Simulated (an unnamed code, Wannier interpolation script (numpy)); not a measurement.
**CaPd: Hall response under strain**

How sensitive is the Hall response of CaPd to the lattice?

Method: PBEsol, plane waves, spinors with spin–orbit coupling; Wannier interpolation on the unnamed code's states.

### Step 1. Starting point

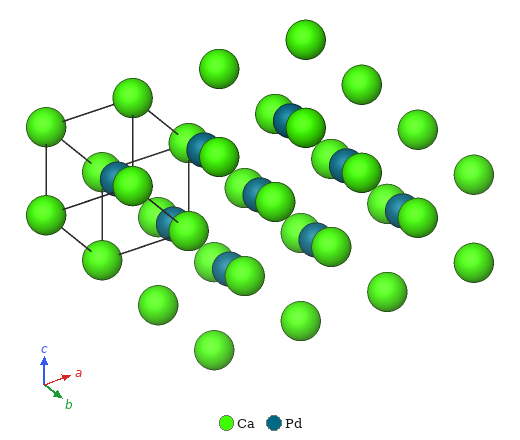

The starting structure, seen from a free direction (calcium green, palladium blue). 3×3×1 cells are drawn. Some periodic images of atoms are drawn too.

The cell is taken from the Materials Project. The cell comes from a database of computed structures and need not be a phase that has been made.

### Step 2. Self-consistent run, the unnamed code

A spin Hall current needs spin–orbit coupling here, so the states are spinors from the start. The run fixes the density and the energy scale for the windows of the Wannier step. A path through the zone is solved too, as a test for the model.

Input file input.yaml:

```yaml
crystal:
  lattice:
    - [3.50568548, 0.0, 0.0]
    - [0.0, 3.50568548, 0.0]
    - [0.0, 0.0, 3.50568548]
  atoms:
    - { symbol: Ca, position: [0.0, 0.0, 0.0] }
    - { symbol: Pd, position: [0.5, 0.5, 0.5] }
kpoints:
  mp_grid: { grid: [6, 6, 6] }
  band_path:
    path:
      - [0.0, 0.0, 0.0]
      - [0.0, 0.5, 0.0]
      - [0.5, 0.5, 0.0]
      - [0.0, 0.0, 0.0]
      - [0.5, 0.5, 0.5]
      - [0.0, 0.5, 0.0]
    npoints: 15
scf:
  occupations: { method: fermi_dirac, width: 0.05 }
  n_extra_bands: 26
  max_iter: 120
hamiltonian:
  xc: pbesol
magnetization:
  noncollinear: true
  spin_orbit: true
output:
  write_bands: true
  eigenvalues: true
checkpoint:
  write: ck
```

Launch:

```
$ dft run input.yaml --threads 4 --pin off --max-ram 9216MiB --backend cpu --events-out ev --progress --plain --runs-dir out
```

Numbers of over 12 decimals in the logs are rounded to 6 here.

Output:

```text
scf.n_extra_bands = 26 over 28 filled bands (N_el = 28.0): the run solves 54 bands
Engine: dft, x86_64-unknown-linux-gnu
Pseudopotentials: kind: paw_fr
Pseudopotential: Ca, paw_fr, valence charge 10, recommended cutoff 420 eV (normal), Ca.paw#standard-fr
Pseudopotential: Pd, paw_fr, valence charge 18, recommended cutoff 420 eV (normal), Pd.paw#standard-fr
Functional definition: PBEsol
[...]
k-point 0: bands = [... 24 lower, 9.5875, 9.5875, 9.8411, 9.8411, 14.6424, 14.6424, 14.6424, 14.6424, ... 22 higher]
  k-point 1: bands = [... 24 lower, 9.5838, 9.5838, 9.8194, 9.8194, 14.4272, 14.4272, 14.4655, 14.4655, ... 22 higher]
  k-point 2: bands = [... 24 lower, 9.5283, 9.5283, 9.8355, 9.8355, 12.9351, 12.9351, 14.0895, 14.0895, ... 22 higher]
  k-point 19: bands = [... 24 lower, 10.2858, 10.2858, 11.9296, 11.9296, 12.1348, 12.1348, 12.1348, 12.1348, ... 22 higher]
[key lines of the parts left out:]
SCF converged after 12 iterations
Magnetization: |M| = 0.0000 μB,  M = (+0.0000, +0.0000, +0.0000) μB
Free energy (F): -8703.630602 eV
Fermi energy:    11.427751 eV
```

Elapsed: 12 s, on 4 threads of Intel Xeon Platinum 8259CL at 2.50GHz (Skylake/Cascade Lake), shared host; peak memory 0.56 GiB.

This step gave:

| Item | Value |
| --- | --- |
| Fermi energy | 11.43 eV |

The run, held to time reversal, converged; its Fermi energy lies at 11.43 eV on this program's zero.

### Step 3. Wannier functions

The dense sums are done on a tight-binding model made from this coarse mesh. The frozen window covers the Fermi energy, where the model has to be best; the outer window reaches high to give the trial orbitals states to project on.

Trial orbitals: Ca 4s, Ca 4p, Ca 3d, Pd 5s, Pd 5p and Pd 4d (36 spinor functions). The windows are counted from the Fermi energy of the run before: outer to 32.1 eV above it, frozen to 3.0 eV.

input.yaml, the sections that differ from step 2:

```yaml
kpoints:
  mp_grid: { grid: [6, 6, 6] }
checkpoint:
  read: ck
output:
  wannier:
    kmesh: [4, 4, 4]
    projections:
      - { species: Ca, l: s, shell: 4 }
      - { species: Ca, l: p, shell: 4 }
      - { species: Ca, l: d, shell: 3 }
      - { species: Pd, l: s, shell: 5 }
      - { species: Pd, l: p, shell: 5 }
      - { species: Pd, l: d, shell: 4 }
    seedname: w
    disentanglement: { window: [6.23, 43.56], frozen_window: [6.23, 14.43] }
# crystal, scf, hamiltonian, magnetization: as in step 2
```

Output:

```text
Ca: the file doesn't list 3d, so it is added from the neutral free atom; the dataset's partial waves leave at most 8.5e-3 of an orbital's norm unspanned inside its sphere
Ca: the file doesn't list 4p, so it is added from the neutral free atom; the dataset's partial waves leave at most 1.1e-3 of an orbital's norm unspanned inside its sphere
[...]
k-point 0: bands = [... 24 lower, 9.5875, 9.5875, 9.8411, 9.8411, 14.6423, 14.6423, 14.6423, 14.6423, ... 22 higher]
  k-point 1: bands = [... 24 lower, 9.5838, 9.5838, 9.8193, 9.8193, 14.4272, 14.4272, 14.4654, 14.4654, ... 22 higher]
  k-point 2: bands = [... 24 lower, 9.5283, 9.5283, 9.8355, 9.8355, 12.9351, 12.9351, 14.0895, 14.0895, ... 22 higher]
  k-point 19: bands = [... 24 lower, 10.2858, 10.2858, 11.9296, 11.9296, 12.1348, 12.1348, 12.1348, 12.1348, ... 22 higher]
[key lines of the parts left out:]
SCF converged after 3 iterations
Magnetization: |M| = 0.0000 μB,  M = (+0.0000, +0.0000, +0.0000) μB
Free energy (F): -8703.630602 eV
Fermi energy:    11.427739 eV
```

It took 9.3 s on 4 threads; peak memory 0.57 GiB.

The run warns that some states missed the solver's threshold; the test on the path below shows whether that reached the model.

The run wrote the overlaps, projections and energies for the next step.

### Step 4. Sums over the zone

The spin Berry curvature peaks sharply where spin–orbit coupling splits states near the Fermi energy, so the sum is repeated on finer meshes, and a temperature smooths the occupation step.

A script picks the subspace from the projections, lowers the spread by a short descent, and takes spin and orbital operators from the orthonormalised projections. Pairs of states closer than 0.02 eV are damped in the spin and orbital sums (the key broadening serves the optics alone). Meshes are rounded to multiples of the Wannier mesh, and the results are averaged over the point group, which imposes its zeros and equalities. The tops of the windows are set anew from the energies on the Wannier mesh. The key l_leaves_out drops the listed p shells from the orbital operator. 

Input file berry.in:

```
seed = w
model = projections
fermi_energy = 11.42775
temperature = 100
threads = 4
electrons = 12
meshes = 28 28 28  60 60 60  88 88 88
reduce_mesh = true
outer_window = 6.23 43.54
frozen_window = 6.23 14.43
subspace_iterations = 15
spread_steps = 150
start = atomic
l_leaves_out = 2 5  # p shells of the metals
broadening = 0.1
bands_file = bands.tsv
path = 0 0 0  0 0.5 0  0.5 0.5 0  0 0 0  0.5 0.5 0.5  0 0.5 0
check_window = 1.5
```

Launch:

```
$ python berry.py berry.in
```

Output:

```text
Wannier interpolation of Berry-phase quantities

 bands 84, functions 36, k-points 64 (4 4 4), neighbours 6
 states in the outer window: 60 to 66; frozen: 12 to 16
 subspace: Omega_I = 33.7964 A^2 after 15 iterations; least singular value of the projections 2.49e-02; spread descent 41 steps; share on the trial orbitals 0.9834
 total spread 54.6953 A^2
   n      centre (A)                     spread (A^2)
   1    0.0000    0.0000    0.0000     1.9770
   2    0.0000    0.0000    0.0000     1.9770
   3    0.0000    0.0000    0.0000     2.5905
   4    0.0000    0.0000    0.0000     2.5905
   5    0.0000    0.0000    0.0000     2.5908
   6    0.0000    0.0000    0.0000     2.5908
[...]
sums are averaged over 96 operations of the point group (48 with time reversal)
 Fermi level of the model for 12 electrons at 100 K: 11.6059 eV (+178 meV from the typed one)

 bands on the path within 1.5 eV of the Fermi level: miss against the run's own, r.m.s. 29.1 meV, largest 136 meV (418 levels)
 model ready after 13 s

 anomalous Hall conductivity at the Fermi level (S/cm)
   mesh            T = 0: yz          zx          xy    |  T: yz          zx          xy       seconds   points summed
   28   28   28          0.0         0.0         0.0  |         0.0         0.0         0.0      24.1     21952
   60   60   60          0.0         0.0         0.0  |         0.0         0.0         0.0       8.7      7680
   88   88   88          0.0         0.0         0.0  |         0.0         0.0         0.0      24.9     23296
 mesh 28 28 28: spin Hall z:xy x:yz y:zx     143.9     143.9     143.9; orbital    -139.1    -139.1    -139.1; Nernst   0.000   0.000   0.000
 mesh 60 60 60: spin Hall z:xy x:yz y:zx     142.3     142.3     142.3; orbital    -116.8    -116.8    -116.8; Nernst   0.000   0.000   0.000
 mesh 88 88 88: spin Hall z:xy x:yz y:zx     142.4     142.4     142.4; orbital    -126.2    -126.2    -126.2; Nernst   0.000   0.000   0.000
 largest part removed by the averaging on the shifted mesh 28 28 28 (noise of model and mesh): ahc 0, shc 4, ohc 43

 at the Fermi level, T = 100 K: states below 12.000, density of states 0.684 /eV a cell
[...]
plasma energies xx yy zz (eV):    4.615    4.615    4.615
[...]
spin Hall conductivity ((hbar/e) S/cm); rows current, columns field
   x         0.0        0.0        0.0
             0.0        0.0      142.4
             0.0     -142.4        0.0
   y         0.0        0.0     -142.4
             0.0        0.0        0.0
           142.4        0.0        0.0
   z         0.0      142.4        0.0
          -142.4        0.0        0.0
             0.0        0.0        0.0
 orbital (atom-centred) Hall conductivity ((hbar/e) S/cm); rows current, columns field
   x         0.0        0.0        0.0
             0.0        0.0     -126.2
             0.0      126.2        0.0
   y         0.0        0.0      126.2
             0.0        0.0        0.0
          -126.2        0.0        0.0
   z         0.0     -126.2        0.0
           126.2        0.0        0.0
             0.0        0.0        0.0
[...]
done after 71 s
```

It took 71 s on 4 threads; peak memory 0.33 GiB.

Counting electrons on the dense mesh moves the Fermi energy by +178 meV from the typed one; the mesh and smearing of the self-consistent run and the miss of the model all enter. All sums of the script use the moved value.

The model follows the run's bands within 1.5 eV of the Fermi energy to 29 meV r.m.s. and 136 meV at worst, inside the 50 and 400 meV that were set as limits.

On the meshes from coarse to fine the spin Hall component z:xy at 100 K reads 144, 142 and 142 (hbar/e) S/cm. The last step changes it by under 1 %, so at the Fermi energy the sum has settled for this model.

T = 100 K, mesh [88, 88, 88]. Spin Hall conductivity, z:xy = x:yz = y:zx against shift of the Fermi energy, zero at the neutral filling:

| shift of the Fermi energy (eV) | spin Hall conductivity, z:xy = x:yz = y:zx ((hbar/e) S/cm) |
| --- | --- |
| -1.4 | 171 |
| -1.2 | 140 |
| -1.0 | 123 |
| -0.8 | 127 |
| -0.6 | 169 |
| -0.4 | 616 |
| -0.2 | 236 |
| 0.0 | 142 |
| 0.2 | 136 |
| 0.4 | 180 |
| 0.6 | 97.3 |
| 0.8 | 67.4 |
| 1.0 | 60.2 |
| 1.2 | 51.2 |
| 1.4 | -4.00 |

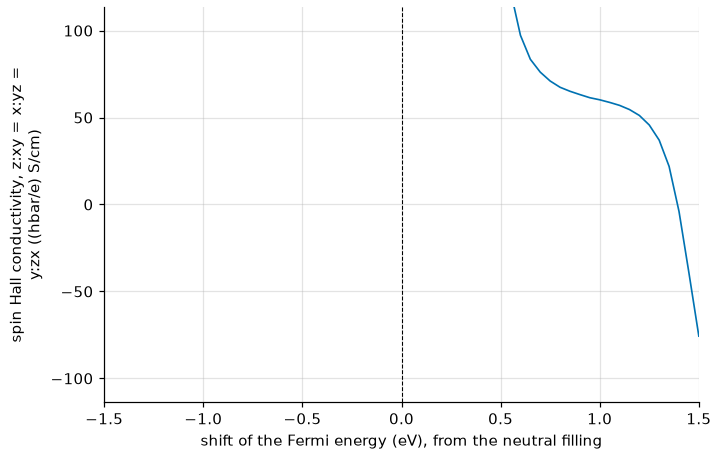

Spin Hall conductivity, z:xy = x:yz = y:zx, plotted against shift of the Fermi energy.

### Step 5. The state with spin–orbit coupling, the unnamed code

The cell is changed (volume strain -0.030, counted from the unstrained cell), and the chain is run anew.

The cell differs from the one that the last finished run ended in (a 3.506 → 3.470 Å, b 3.506 → 3.470 Å, c 3.506 → 3.470 Å).

input.yaml, the sections that differ from step 3:

```yaml
crystal:
  lattice:
    - [3.47027209, 0.0, 0.0]
    - [0.0, 3.47027209, 0.0]
    - [0.0, 0.0, 3.47027209]
  atoms:
    - { symbol: Ca, position: [0.0, 0.0, 0.0] }
    - { symbol: Pd, position: [0.5, 0.5, 0.5] }
kpoints:
  mp_grid: { grid: [6, 6, 6] }
  band_path:
    path:
      - [0.0, 0.0, 0.0]
      - [0.0, 0.5, 0.0]
      - [0.5, 0.5, 0.0]
      - [0.0, 0.0, 0.0]
      - [0.5, 0.5, 0.5]
      - [0.0, 0.5, 0.0]
    npoints: 15
output:
  write_bands: true
  eigenvalues: true
checkpoint:
  write: ck
# scf, hamiltonian, magnetization: as in step 3
```

Launch:

```
$ dft run input.yaml --threads 4 --pin off --max-ram 9216MiB --backend cpu --events-out ev --progress --plain --runs-dir out
```

Output:

```text
[...]
Crystal: 2 atoms, lattice volume = 41.792 Å³
Basis set: ecut = 420 eV, 799 PW (Γ)
Bands: 54, of which v1, the nominal top of the filled ones, is band 28 counted from 1 (27 counted from 0)
Symmetry: 48 space group operations + 48 with time reversal
[...]
k-points: 20 of 216
Projection manifold: j_resolved (fully-relativistic pseudo-atomic orbitals)
[...]
k-point 0: bands = [... 24 lower, 9.9828, 9.9828, 10.2385, 10.2385, 15.1426, 15.1426, 15.1426, 15.1426, ... 22 higher]
  k-point 1: bands = [... 24 lower, 9.9791, 9.9791, 10.2171, 10.2171, 14.9399, 14.9399, 14.9517, 14.9517, ... 22 higher]
  k-point 2: bands = [... 24 lower, 9.9209, 9.9209, 10.2368, 10.2368, 13.4528, 13.4528, 14.5467, 14.5467, ... 22 higher]
  k-point 19: bands = [... 24 lower, 10.7124, 10.7124, 12.3355, 12.3355, 12.5490, 12.5490, 12.5490, 12.5490, ... 22 higher]
[key lines of the parts left out:]
SCF converged after 12 iterations
Magnetization: |M| = 0.0000 μB,  M = (+0.0000, +0.0000, +0.0000) μB
Free energy (F): -8703.635164 eV
Fermi energy:    11.894197 eV
```

Wall time 7.7 s (4 threads); peak memory 0.54 GiB; 28 s of CPU time.

Read from the output:

| Item | Value |
| --- | --- |
| Fermi energy | 11.89 eV |

The run, held to time reversal, converged; its Fermi energy lies at 11.89 eV on this program's zero.

### Step 6. The Wannier set

The Wannier step is made anew for this run.

Trial orbitals: Ca 4s, Ca 4p, Ca 3d, Pd 5s, Pd 5p and Pd 4d (36 spinor functions). The windows are counted from the Fermi energy of the run before: outer to 32.8 eV above it, frozen to 3.0 eV.

input.yaml, the sections that differ from step 5:

```yaml
kpoints:
  mp_grid: { grid: [6, 6, 6] }
checkpoint:
  read: ck
output:
  wannier:
    kmesh: [4, 4, 4]
    projections:
      - { species: Ca, l: s, shell: 4 }
      - { species: Ca, l: p, shell: 4 }
      - { species: Ca, l: d, shell: 3 }
      - { species: Pd, l: s, shell: 5 }
      - { species: Pd, l: p, shell: 5 }
      - { species: Pd, l: d, shell: 4 }
    seedname: w
    disentanglement: { window: [6.6, 44.69], frozen_window: [6.6, 14.89] }
# crystal, scf, hamiltonian, magnetization: as in step 5
```

Output:

```text
[...]
Crystal: 2 atoms, lattice volume = 41.792 Å³
Basis set: ecut = 420 eV, 799 PW (Γ)
Bands: 54, of which v1, the nominal top of the filled ones, is band 28 counted from 1 (27 counted from 0)
Symmetry: 48 space group operations + 48 with time reversal
[...]
k-points: 20 of 216
Projection manifold: j_resolved (fully-relativistic pseudo-atomic orbitals)
[...]
k-point 0: bands = [... 24 lower, 9.9827, 9.9827, 10.2384, 10.2384, 15.1426, 15.1426, 15.1426, 15.1426, ... 22 higher]
  k-point 1: bands = [... 24 lower, 9.9790, 9.9790, 10.2170, 10.2170, 14.9399, 14.9399, 14.9517, 14.9517, ... 22 higher]
  k-point 2: bands = [... 24 lower, 9.9209, 9.9209, 10.2368, 10.2368, 13.4528, 13.4528, 14.5467, 14.5467, ... 22 higher]
  k-point 19: bands = [... 24 lower, 10.7123, 10.7123, 12.3355, 12.3355, 12.5490, 12.5490, 12.5490, 12.5490, ... 22 higher]
[key lines of the parts left out:]
SCF converged after 3 iterations
Magnetization: |M| = 0.0000 μB,  M = (+0.0000, +0.0000, +0.0000) μB
Free energy (F): -8703.635164 eV
Fermi energy:    11.894168 eV
```

Run time: 8.3 s. Hardware: 4 threads; peak memory 0.57 GiB; 22 s of CPU time.

The run warns that some states missed the solver's threshold; the test on the path below shows whether that reached the model.

The run wrote the overlaps, projections and energies for the next step.

### Step 7. Berry-phase sums

The script again builds its own model from the overlaps and sums it.

Input file berry.in:

```
seed = w
model = projections
fermi_energy = 11.89420
temperature = 100
threads = 4
electrons = 12
meshes = 24 24 24  48 48 48  72 72 72
reduce_mesh = true
outer_window = 6.6 44.52
frozen_window = 6.6 14.89
subspace_iterations = 15
spread_steps = 150
start = atomic
broadening = 0.1
bands_file = bands.tsv
path = 0 0 0  0 0.5 0  0.5 0.5 0  0 0 0  0.5 0.5 0.5  0 0.5 0
check_window = 1.5
```

Launch:

```
$ python berry.py berry.in
```

Output:

```text
Wannier interpolation of Berry-phase quantities

 bands 84, functions 36, k-points 64 (4 4 4), neighbours 6
 states in the outer window: 58 to 66; frozen: 12 to 16
 subspace: Omega_I = 33.5494 A^2 after 15 iterations; least singular value of the projections 2.07e-02; spread descent 41 steps; share on the trial orbitals 0.9825
 total spread 54.2017 A^2
   n      centre (A)                     spread (A^2)
   1   -0.0001    0.0000    0.0000     1.9616
   2    0.0001    0.0000    0.0000     1.9616
   3    0.0000    0.0000    0.0000     2.5701
   4    0.0000    0.0000    0.0000     2.5701
   5    0.0001    0.0000    0.0000     2.5705
   6   -0.0001    0.0000    0.0000     2.5705
[...]
sums are averaged over 96 operations of the point group (48 with time reversal)
 Fermi level of the model for 12 electrons at 100 K: 12.0657 eV (+171 meV from the typed one)

 bands on the path within 1.5 eV of the Fermi level: miss against the run's own, r.m.s. 31.1 meV, largest 140 meV (402 levels)
 model ready after 11 s

 anomalous Hall conductivity at the Fermi level (S/cm)
   mesh            T = 0: yz          zx          xy    |  T: yz          zx          xy       seconds   points summed
   24   24   24          0.0         0.0         0.0  |         0.0         0.0         0.0      13.0     13824
   48   48   48          0.0         0.0         0.0  |         0.0         0.0         0.0       5.3      5376
   72   72   72          0.0         0.0         0.0  |         0.0         0.0         0.0      14.1     14080
 mesh 24 24 24: spin Hall z:xy x:yz y:zx     155.0     155.0     155.0; orbital    -647.2    -647.2    -647.2; Nernst   0.000   0.000   0.000
 mesh 48 48 48: spin Hall z:xy x:yz y:zx     153.6     153.6     153.6; orbital    -652.4    -652.4    -652.4; Nernst   0.000   0.000   0.000
 mesh 72 72 72: spin Hall z:xy x:yz y:zx     150.9     150.9     150.9; orbital    -645.0    -645.0    -645.0; Nernst   0.000   0.000   0.000
 largest part removed by the averaging on the shifted mesh 24 24 24 (noise of model and mesh): ahc 0, shc 10, ohc 123

 at the Fermi level, T = 100 K: states below 11.996, density of states 0.805 /eV a cell
[...]
plasma energies xx yy zz (eV):    4.883    4.883    4.883
[...]
spin Hall conductivity ((hbar/e) S/cm); rows current, columns field
   x         0.0        0.0        0.0
             0.0        0.0      150.9
             0.0     -150.9        0.0
   y         0.0        0.0     -150.9
             0.0        0.0        0.0
           150.9        0.0        0.0
   z         0.0      150.9        0.0
          -150.9        0.0        0.0
             0.0        0.0        0.0
 orbital (atom-centred) Hall conductivity ((hbar/e) S/cm); rows current, columns field
   x         0.0        0.0        0.0
             0.0        0.0     -645.0
             0.0      645.0        0.0
   y         0.0        0.0      645.0
             0.0        0.0        0.0
          -645.0        0.0        0.0
   z         0.0     -645.0        0.0
           645.0        0.0        0.0
             0.0        0.0        0.0
[...]
done after 43 s
```

Elapsed: 44 s, on 4 threads; peak memory 0.34 GiB.

Counting electrons on the dense mesh moves the Fermi energy by +171 meV from the typed one; the mesh and smearing of the self-consistent run and the miss of the model all enter. All sums of the script use the moved value.

The model follows the run's bands within 1.5 eV of the Fermi energy to 31 meV r.m.s. and 140 meV at worst, inside the 50 and 400 meV that were set as limits.

On the meshes from coarse to fine the spin Hall component z:xy at 100 K reads 155, 154 and 151 (hbar/e) S/cm. The last step changes it by about 2 %, in the same direction as the step before and not much less, so it is still drifting.

(Part 1 of 2 ends here.)

[Logs and program files are shortened in this print: banners, set-up blocks, solver, clock and traceback lines can be left out without a mark of their own.]

[Logs are printed without paths, hosts, clocks, repeated set-up lines and the standing remarks that a program may print on its own settings, such as how far it seeks lower states.]

[Hosts, paths, dates, database ids (printed as entryN), source tags and the programs' standing remarks are cut or masked in the printed files.]

[Where a cell is said to come from a database of computed structures, the database is the Materials Project.]

[Lattice constants of own cells that a recipe calls measured were typed without a cited source.]
